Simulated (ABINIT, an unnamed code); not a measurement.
**A GW run on AlCl3 (C2/m) in ABINIT, with inputs changed**

A base run on AlCl3 (C2/m), then changed inputs.

Main program and level: ABINIT 10.8.3; PBEsol and many-body steps on it, plane waves.

## Step 1: The starting structure

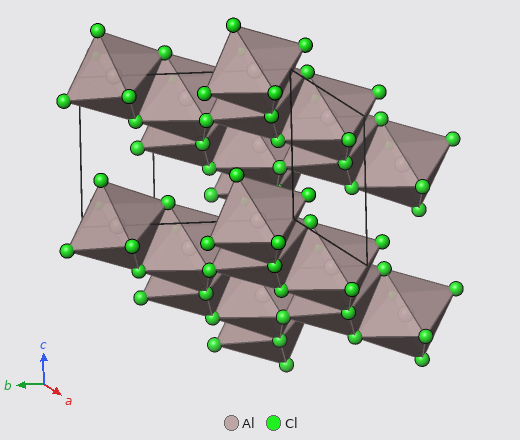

The starting structure, seen from a free direction (aluminium light grey, chlorine green). 2×1×1 cells are drawn. This picture shows the conventional cell, with its axes. Some periodic images of atoms are drawn too.

Coordinates:

```cif
data_structure
_symmetry_space_group_name_H-M 'P 1'
_symmetry_Int_Tables_number 1
_cell_length_a 5.9100
_cell_length_b 5.9100
_cell_length_c 6.1480
_cell_angle_alpha 99.015
_cell_angle_beta 99.015
_cell_angle_gamma 119.955
_cell_volume 176.69
loop_
_atom_site_label
_atom_site_type_symbol
_atom_site_fract_x
_atom_site_fract_y
_atom_site_fract_z
_atom_site_occupancy
Al1 Al 0.83380 0.16620 0.00000 1
Al2 Al 0.16620 0.83380 0.00000 1
Cl3 Cl 0.06951 0.42689 0.77520 1
Cl4 Cl 0.57311 0.93049 0.22480 1
Cl5 Cl 0.93049 0.57311 0.22480 1
Cl6 Cl 0.42689 0.06951 0.77520 1
Cl7 Cl 0.21470 0.21470 0.22630 1
Cl8 Cl 0.78530 0.78530 0.77370 1
```

The cell and positions come from the Crystallography Open Database and are kept as given unless a step says otherwise.

## Step 2: Screening, 2×2×2 mesh, 239 bands, screening to 141.5 eV

This step: ABINIT 10.8.3; RPA screening on PBEsol, plane waves, norm-conserving pseudopotentials.

The RPA dielectric matrix is built and inverted for each q.

run.abi

```
acell 3*1.0 Angstrom
rprim 
  2.957000000000 -5.117000000000 0.000000000000
  2.957000000000 5.117000000000 0.000000000000
  -1.925331082300 0.000000000000 5.838750227900
ntypat 2
znucl 13 17
natom 8
typat 1 1 2 2 2 2 2 2
xred 
  0.833800000000 0.166200000000 0.000000000000
  0.166200000000 0.833800000000 0.000000000000
  0.069510000000 0.426890000000 0.775200000000
  0.573110000000 0.930490000000 0.224800000000
  0.930490000000 0.573110000000 0.224800000000
  0.426890000000 0.069510000000 0.775200000000
  0.214700000000 0.214700000000 0.226300000000
  0.785300000000 0.785300000000 0.773700000000
pp_dirpath "pseudos"
pseudos "Al.upf, Cl.upf"
ecut 25
ngkpt 2 2 2
nshiftk 1
shiftk 0 0 0
kptopt 1
chksymbreak 0
istwfk *1
occopt 1
irdwfk 1
optdriver 3
nband 239
ecuteps 5.2
inclvkb 2
awtr 1
symchi 1
indata_prefix "in"
outdata_prefix "out"
tmpdata_prefix "tmp"
```

Command:

```bash
$ OMP_NUM_THREADS=1 mpirun -n 4 abinit run.abi > log
```

Log:

```text
.Version 10.8.3 of ABINIT. v10.8.2 released Aug 2026.

 Symmetries : space group C2/m (# 12); Bravais mC (1-face-center monocl.)
[... echo of the input left out ...]
== DATASET  1 ==================================================================
-   mpi_nproc: 4, omp_nthreads: 1 (-1 if OMP is not activated)

--- !DatasetInfo
iteration_state: {dtset: 1, }
dimensions: {natom: 8, nkpt: 6, mband: 239, nsppol: 1, nspinor: 1, nspden: 1, mpw: 7136, }
cutoff_energies: {ecut:  25.0, pawecutdg:  -1.0, }
electrons: {nelect:   4.80000000E+01, charge:   0.00000000E+00, occopt:   1.00000000E+00, tsmear:   1.00000000E-02, }

 SCREENING: Calculation of the susceptibility and dielectric matrices

 Based on a program developped by R.W. Godby, V. Olevano, G. Onida, and L. Reining.
 Incorporated in ABINIT by V. Olevano, G.-M. Rignanese, and M. Torrent.
.Using double precision arithmetic ; gwpc =  8

[... cell and pseudopotentials left out ...]
--------------------------------------------------------------------------------

 ==== K-mesh for the wavefunctions ====
 Number of points in the irreducible wedge :     6
[... list of points left out ...]
 Together with  4 symmetry operations and time-reversal symmetry
 yields     8 points in the full Brillouin Zone.

 ==== Q-mesh for the screening function ====
 Number of points in the irreducible wedge :     6
[... list of points left out ...]
 Together with  4 symmetry operations and time-reversal symmetry
 yields     8 points in the full Brillouin Zone.

 setmesh: FFT mesh size selected  =    32x   32x   40
          total number of points  =        40960

 vcoul_init : cutoff-mode = AUXILIARY_FUNCTION
 q-points for optical limit:   1
     1)      0.000010    0.000020    0.000030

- screening: taking advantage of time-reversal symmetry
- Maximum band index for partially occupied states nbvw = 24
- Remaining bands to be divided among processors   nbcw = 215
- Number of bands treated by each node ~53

 Number of electrons calculated from density =   48.0000; Expected =   48.0000
 average of density, n =  0.040256
 r_s =    1.8101
 omega_plasma =   19.3539 [eV]

 calculating chi0 at frequencies [eV] :
  1    0.000000E+00    0.000000E+00
  2    0.000000E+00    1.935395E+01

--------------------------------------------------------------------------------
  q-point number  1        q = ( 0.000000, 0.000000, 0.000000) [r.l.u.]
--------------------------------------------------------------------------------
[... chi0 elements left out ...]
 For q-point:  0.000010 0.000020 0.000030
  dielectric constant =   2.9119
  dielectric constant without local fields =   3.6664

  Average fulfillment of the sum rule on Im[epsilon] for q-point    1 :     72.30  [%]
[... wings left out ...]
  q-point number  2        q = ( 0.500000, 0.000000, 0.000000) [r.l.u.]
--------------------------------------------------------------------------------
[... chi0 elements left out ...]
  Average fulfillment of the sum rule on Im[epsilon] for q-point    2 :     75.32  [%]

 [... 4 further q-points ...]
```

Wall time 2.4 min (4 MPI ranks of Arm Neoverse V1, shared host); peak memory 1.9 GiB; 9.4 min of CPU time.

This step gave:

- ε∞ with local fields, on this mesh, along the program's q direction: 2.912
- the same without local fields: 3.666
- plasma frequency: 19.35 eV
- plane waves in the screening matrix: 667

Local fields lower ε∞ by 21 %. On a Γ-centred mesh this coarse the value itself is usually too large, while a short band sum pulls it down.

## Step 3: Base

The self-energy is evaluated for the states that the input lists, and the levels follow from it, in one-shot runs by the linearised quasiparticle equation.

This step: G0W0 on PBEsol, plane waves, norm-conserving pseudopotentials.

Changes to run.abi since step 2:

```diff
@@ -29,8 +29,19 @@
 irdwfk 1
-optdriver 3
+optdriver 4
 nband 239
+gwcalctyp 0
+ecutsigx 25
+symsigma 1
+nkptgw 3
+kptgw 
+  0.5000000000 0.5000000000 0.0000000000
+  0.5000000000 0.0000000000 0.5000000000
+  0.0000000000 0.0000000000 0.0000000000
+bdgw 
+  23 26
+  23 26
+  23 26
 ecuteps 5.2
-inclvkb 2
-awtr 1
-symchi 1
+irdscr 1
+ppmodel 1
 indata_prefix "in"
```

Log:

```text
.Version 10.8.3 of ABINIT. v10.8.2 released Aug 2026.

 Symmetries : space group C2/m (# 12); Bravais mC (1-face-center monocl.)
[... echo of the input left out ...]
== DATASET  1 ==================================================================
-   mpi_nproc: 4, omp_nthreads: 1 (-1 if OMP is not activated)

--- !DatasetInfo
iteration_state: {dtset: 1, }
dimensions: {natom: 8, nkpt: 6, mband: 239, nsppol: 1, nspinor: 1, nspden: 1, mpw: 7136, }
cutoff_energies: {ecut:  25.0, pawecutdg:  -1.0, }
electrons: {nelect:   4.80000000E+01, charge:   0.00000000E+00, occopt:   1.00000000E+00, tsmear:   1.00000000E-02, }

 SIGMA: Calculation of the GW corrections

 Based on a program developped by R.W. Godby, V. Olevano, G. Onida, and L. Reining.
 Incorporated in ABINIT by V. Olevano, G.-M. Rignanese, and M. Torrent.
.Using double precision arithmetic ; gwpc =  8

[... cell and pseudopotentials left out ...]
--------------------------------------------------------------------------------

 ==== K-mesh for the wavefunctions ====
 Number of points in the irreducible wedge :     6
[... list of points left out ...]
 Together with  4 symmetry operations and time-reversal symmetry
 yields     8 points in the full Brillouin Zone.

 ==== Q-mesh for screening function ====
 Number of points in the irreducible wedge :     6
[... list of points left out ...]
 Together with  4 symmetry operations and time-reversal symmetry
 yields     8 points in the full Brillouin Zone.

 vcoul_init : cutoff-mode = AUXILIARY_FUNCTION
 q-points for optical limit:   1
     1)      0.000010    0.000020    0.000030
 setmesh: FFT mesh size selected  =    45x   45x   50
          total number of points  =       101250

 Number of electrons calculated from density =   48.0000; Expected =   48.0000
 average of density, n =  0.040256
 r_s =    1.8101
 omega_plasma =   19.3539 [eV]

 === KS Band Gaps ===
  >>>> For spin  1
   Minimum direct gap =   5.2294 [eV], located at k-point      :   0.5000  0.5000  0.0000
   Fundamental gap    =   5.1514 [eV], Top of valence bands at :   0.5000  0.5000  0.0000
                                       Bottom of conduction at :   0.5000  0.0000  0.5000
 SIGMA fundamental parameters:
 PLASMON POLE MODEL  1
 number of plane-waves for SigmaX                 7133
 number of plane-waves for SigmaC and W            667
 number of plane-waves for wavefunctions          7133
 number of bands                                   239
 number of independent spin polarizations            1
 number of spinorial components                      1
 number of k-points in IBZ                           6
 number of q-points in IBZ                           6
 number of symmetry operations                       4
 number of k-points in BZ                            8
 number of q-points in BZ                            8
 number of frequencies for dSigma/dE                 9
 frequency step for dSigma/dE [eV]                0.25
 number of omega for Sigma on real axis              0
 max omega for Sigma on real axis  [eV]           0.00
 zcut for avoiding poles [eV]                     0.10

 EPSILON^-1 parameters (SCR file):
 dimension of the eps^-1 matrix on file            667
 dimension of the eps^-1 matrix used               667
 number of plane-waves for wavefunctions          7133
 number of bands                                   239
 number of q-points in IBZ                           6
 number of frequencies                               2
 number of real frequencies                          1
 number of imag frequencies                          1

 matrix elements of self-energy operator (all in [eV])

 Perturbative Calculation

--- !SelfEnergy_ee
iteration_state: {dtset: 1, }
kpoint     : [   0.500,    0.500,    0.000, ]
spin       : 1
KS_gap     :    5.229
QP_gap     :    7.922
Delta_QP_KS:    2.693
data: !SigmaeeData |
     Band     E0 <VxcDFT>   SigX SigC(E0)      Z dSigC/dE  Sig(E)    E-E0       E
       23   0.539 -14.505 -18.603   2.381   0.806  -0.241 -15.889  -1.385  -0.846
       24   0.897 -14.768 -18.800   2.361   0.806  -0.240 -16.116  -1.348  -0.451
       25   6.126 -10.787  -6.132  -3.050   0.838  -0.193  -9.442   1.345   7.471
       26   6.995 -11.841  -6.774  -3.293   0.829  -0.206 -10.370   1.471   8.466

--- !SelfEnergy_ee
iteration_state: {dtset: 1, }
kpoint     : [   0.500,    0.000,    0.500, ]
spin       : 1
KS_gap     :    5.340
QP_gap     :    8.048
Delta_QP_KS:    2.708
data: !SigmaeeData |
     Band     E0 <VxcDFT>   SigX SigC(E0)      Z dSigC/dE  Sig(E)    E-E0       E
       23   0.539 -14.343 -18.529   2.435   0.805  -0.242 -15.753  -1.410  -0.870
       24   0.708 -14.606 -18.668   2.369   0.807  -0.240 -15.972  -1.366  -0.657
[...]
--- !SelfEnergy_ee
iteration_state: {dtset: 1, }
kpoint     : [   0.000,    0.000,    0.000, ]
spin       : 1
KS_gap     :    5.552
QP_gap     :    8.108
Delta_QP_KS:    2.556
data: !SigmaeeData |
     Band     E0 <VxcDFT>   SigX SigC(E0)      Z dSigC/dE  Sig(E)    E-E0       E
[...]
24   0.710 -14.700 -18.689   2.327   0.807  -0.240 -16.041  -1.340  -0.631
       25   6.262 -10.660  -5.908  -3.304   0.839  -0.191  -9.445   1.216   7.478
       26   6.389 -11.203  -6.350  -3.129   0.834  -0.199  -9.765   1.439   7.827

== END DATASET(S) ==============================================================
================================================================================

 -outvars: echo values of variables after computation  --------
           etotal      0.0000000000E+00
            nband         239
             nkpt           6
          spgroup          12
 [... the other variables as echoed above ...]

 Calculation completed.
```

Elapsed: 1.7 min, on 4 MPI ranks; peak memory 2.1 GiB.

This step gave:

- G0W0 gap on the points computed: 7.842 eV
- starting gap on the mesh: 5.152 eV
- k of the valence top: 0.5, 0.5, 0
- k of the conduction bottom: 0.5, 0, 0.5
- Z at the valence top: 0.806
- Z at the conduction bottom: 0.839
- least direct G0W0 gap on the computed points: 7.922 eV

The gap on the mesh goes from 5.15 eV to 7.84 eV, a correction of +2.69 eV.

(Continued in part 2 of 2.)

[Paths, hosts, dates, memory and timing lines, banners, echoed tables and standing remarks are left out of the program output.]

[Logs are printed without paths, hosts, clocks, repeated set-up lines and the standing remarks that a program may print on its own settings, such as how far it seeks lower states.]

[Runs of the session that timed out or met a known fault of the program may be left out.]

[Hosts, paths, dates, database ids (printed as entryN), source tags and the programs' standing remarks are cut or masked in the printed files.]

[G0W0 gaps are taken among the corrected bands and points alone; a level outside them can change the order at an edge.]

[Where the unnamed code stands beside ABINIT at settings called matched, ABINIT's density can come from a denser mesh and the files from another edition; pairs whose starting gaps differed by over 0.03 eV were left out, so agreement reads better than it is.]
